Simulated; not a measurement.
# The band structure of MoS₂

A single layer of MoS₂ with a hexagonal cell, 3.1 Å from its lowest to its highest nuclei, with a = 3.210 Å in the plane. The bands below were taken from an RPBE calculation with spin–orbit coupling by the program (a plane-wave cutoff of 420 eV and 12 × 12 × 1 k-points). Dots are the computed points. Zero is the top of the valence band.

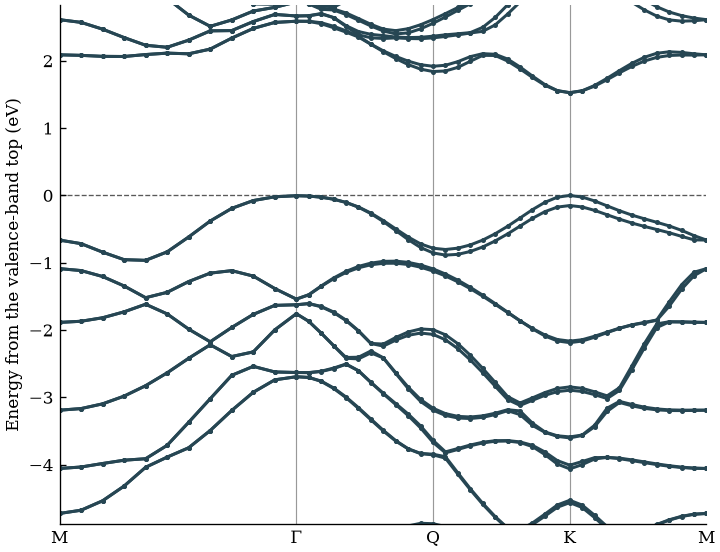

## Questions

1. Where on the path is the highest filled state?
2. Where is the bottom of the conduction band?
3. Is the gap on this path direct, and how large is it?

## Answers

1. At K. Another maximum, at Γ, lies only 4 meV lower.
2. At K.
3. Direct, 1.52 eV.

RPBE as a rule gives too small a gap, so the measured one is probably larger.

Measured cost: 20 s on 4 threads of Arm Neoverse V2, shared host (SCF, fields at the nuclei and bands, RPBE, spin-orbit, MoS2, 3 atoms, k-mesh 12×12×1, cutoff 420 eV).
